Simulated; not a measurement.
# SiC (P6_3mc):Hf_Si, thermodynamic levels from a 108-atom cell, part 2 of 2

Wanted: the transition levels of a substitutional impurity in SiC (P6_3mc), from a cell of 108 host atoms with 1 Si taken out and 1 Hf put in.

Place-levels on r2SCAN runs: charge-transition levels and formation energies with image-charge correction and potential alignment at the atomic sites; PAW set soft_1.

So far: The structure; The runs of each charge state; Levels against the band edges, r2SCAN.

### Step 3. Levels against the band edges, r2SCAN (continued)

Levels between the charges placed, in eV above the valence top:

```
        gap (eV)  (+1/0)  (0/−1)
r2SCAN      2.37   -0.11    2.41
```

Corrections by state:

```
charge  moment (μB)  image terms and alignment (eV)  band filling (eV)                                  ε used  over the lowest of its charge, as the program ranks them, band filling apart (eV)
    +1          1.0                           0.333             -0.198  principal values (10.43, 10.43, 10.95)                                                                              0.000
     0          0.0                           0.000                  -                                       -                                                                              0.000
    −1          1.0                          -0.149             -0.273  principal values (10.43, 10.43, 10.95)                                                                              0.000
```

The charged structures listed were also run neutral, and place-levels reads from each pair, by the potential or the spins, how wide the charge is by which they differ; that can be the carrier of either run.

```
charge  rms radius (Å)  spread where it is widest against the cell (Å)  wide from (Å)  reading
    +1             5.5                                            4.68           2.62     wide
    −1             5.6                                            2.78           1.39     wide
```

The neutral runs of these pairs need not share the spin of the lowest neutral state, and very wide values only mean spread over the cell.

From the program's caveats on the states, each cut to its opening words:

- charge +1 (1 μB): it parts from the run at its places by a charge that spreads by about 4.7 Å along one vector (2.6 Å or more is wide), by its potential at epsilon [7.09, 7.09, [...]
- charge +1 (1 μB): a band-filling correction moves a carrier to the host's band edge, which changes its energy by -0.198 eV
- charge +1 (1 μB): its alignment with the host at atomic sites is doubtful: the mean over the far sites moves by +0.0999 eV from their farther parts to their nearer, more than [...]
- charge +1 (1 μB): the host's ions (past the first shell or, of a walk that freed a part, those that it held) aren't shown at rest: they stand up to 0.080 Å off their sites, 2.11 [...]
- charge +1 (1 μB): its sublattices stand up to 0.0206 Å off the host's, which by the two runs' forces adds about +0.01 eV to its energy against the host's, and moves the band [...]
- charge +1 (1 μB), −1 (1 μB): flagged: stability check not made
- charge −1 (1 μB): it parts from the run at its places by a charge that spreads by about 2.8 Å along one vector (1.4 Å or more is wide), by its potential at epsilon [7.09, 7.09, [...]
- charge −1 (1 μB): a band-filling correction moves a carrier to the host's band edge, which changes its energy by -0.273 eV
- charge −1 (1 μB): its alignment with the host at atomic sites is doubtful: the mean over the far sites moves by -0.0549 eV from their farther parts to their nearer, more than [...]
- charge −1 (1 μB): the host's ions (past the first shell or, of a walk that freed a part, those that it held) aren't shown at rest: they stand up to 0.057 Å off their sites, 1.56 [...]
- charge −1 (1 μB): its sublattices stand up to 0.0132 Å off the host's, which by the two runs' forces adds about +0.01 eV to its energy against the host's, and moves the band [...]
- charge −1 (1 μB): its moments are held at its close (magnetization.spin_locking), by a field of 0.021 eV a Bohr magneton, and its energy and levels are of the state that this [...]

The host's formation energy from the elements is -0.356 eV per atom; it sets how far the chemical potentials can move.

Formation energies (eV), C-rich (Δμ(C) = 0.00 eV, Δμ(Si) = -0.71 eV, Δμ(Hf) = 0.00 eV):

```
charge  Fermi level at the valence top  at the conduction bottom
    +1                            1.31                      3.68
     0                            1.20                      1.20
    −1                            3.61                      1.24
```

Formation energies (eV), Si-rich (Δμ(Si) = 0.00 eV, Δμ(C) = -0.71 eV, Δμ(Hf) = 0.00 eV):

```
charge  Fermi level at the valence top  at the conduction bottom
    +1                            2.02                      4.39
     0                            1.91                      1.91
    −1                            4.32                      1.95
```

Charge transition levels, in eV, zero at the valence-band top of the host:

```
       conduction bottom  valence top
Hf_Si               2.37         0.00
```

```
        level  energy (eV)
Hf_Si  (+1/0)        -0.11
Hf_Si  (0/−1)         2.41
```

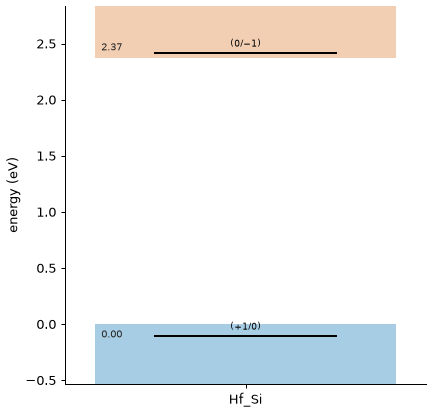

Charge transition levels. Shaded: valence and conduction bands.

### Step 4. Effect of the sampling

The relaxations' own energies give the levels at their sampling, for comparison.

Input file levels.relax_mesh.yaml:

```yaml
host:
  run: host.relax.run
states: [qm1_M1.relax.run, q0.relax.run, qp1_M1.relax.run]
chemical_potentials:
  Si:
    energy: -639.06578
    dataset: <sha256 of the dataset>
  Hf:
    energy: -15733.791958
    dataset: "<sha256 of the dataset>"
```

Started as:

```sh
dft place-levels levels.relax_mesh.yaml -- --threads 4 --pin off --max-ram 15073MiB
```

The log of the run:

```text
[...]
formation energy of charge +1: +2.267 eV with the Fermi level at the valence edge
formation energy of charge 0: +2.197 eV with the Fermi level at the valence edge
formation energy of charge -1: +4.617 eV with the Fermi level at the valence edge
  edges by r2scan, gap 2.378 eV; the host is sampled to repeats of 16.00 Å
[... the lines on each state left out ...]
```

The job ended after 0.17 s (4 threads of Arm Neoverse V1, shared host).

Levels between neighbouring charges, in eV above the valence top:

```
                        gap (eV)  (+1/0)  (0/−1)
one point at (¼, ¼, ¼)      2.38   -0.07    2.42
  a 2×2×2 shifted mesh      2.37   -0.11    2.41
```

Going from one point at (¼, ¼, ¼) to a 2×2×2 shifted mesh moves formation energies against the elements by up to 0.29 eV; band-filling terms, which differ between samplings, are in these energies.

### Step 5. Summary of results

| Item | Value |
| --- | --- |
| gap of the host | 2.37 eV (r2SCAN) |
| level (plus 1/0) | 0.11 eV below the valence top (-0.31 eV above the valence top without the band-filling term) |
| level (0/minus 1) | 2.41 eV above the valence top, past the conduction bottom (2.69 eV above the valence top without the band-filling term) |
| lowest of the charges placed, just above the valence top (0.02 eV) | 0 |
| lowest of the charges placed, just below the conduction bottom (0.02 eV) | 0 |
| lowest formation energy at mid-gap of the charges run, C-rich | 1.20 eV |
| lowest formation energy at mid-gap of the charges run, Si-rich | 1.91 eV |

In words: Of the charges placed (−1, 0 and +1), 0 is the lowest from 0.02 eV above the valence top to 0.02 eV below the conduction bottom, a gap of 2.37 eV. States placed: +1 at 1 μB; 0 at 0 μB; −1 at 1 μB. Other spin states or structures, where not listed, weren't placed. The program finds carriers beyond a band edge of the host and adds a band-filling term at charge −1 (-0.27 eV) and +1 (-0.20 eV); steps to such a charge show no bound level, and a defect level inside a band would be read the same way. Hf is taken at its element; compounds, which aren't counted here, bound the chemical potentials and would shift these formation energies. Going from one point at (¼, ¼, ¼) to a 2×2×2 shifted mesh moves formation energies against the elements by up to 0.29 eV; band-filling terms, which differ between samplings, are in these energies. The program doubts the alignment of potentials for at least one state, a sign that the cell is small. Keep in mind: r2SCAN makes the gap too small and tends to spread out bound carriers; spin–orbit coupling, which can matter with heavy atoms, is left out; force components of up to 0.35 eV/Å remain in a run at the final settings.

Comparison with the measured values:

| quantity | measured | r2SCAN |
| --- | --- | --- |
| band gap (least gap of the host) (eV) | 3.03 | 2.37 (-0.66 eV) |

Measured values from arxiv:1806.04908 (2018).

**Verdict.** The band gap is off by -0.66 eV: a clear miss. Local and semilocal functionals usually give gaps below the measured ones. Zero-point and thermal motion shift the measured gap.

[Logs are printed without paths, hosts, clocks, repeated set-up lines and the standing remarks that a program may print on its own settings, such as how far it seeks lower states.]

[Hosts, paths, dates, database ids (printed as entryN), source tags and the programs' standing remarks are cut or masked in the printed files.]

[Where a table of states has a column of steps, it counts the stored structures, which are thinned; the runs took as many ionic steps or more.]

[A defect's name tells the site on which it was built; relaxed atoms can leave that site.]

[For some hosts the program warned that the k-mesh of the response run may be too coarse for force constants and the static dielectric constant; such warnings are not shown here.]
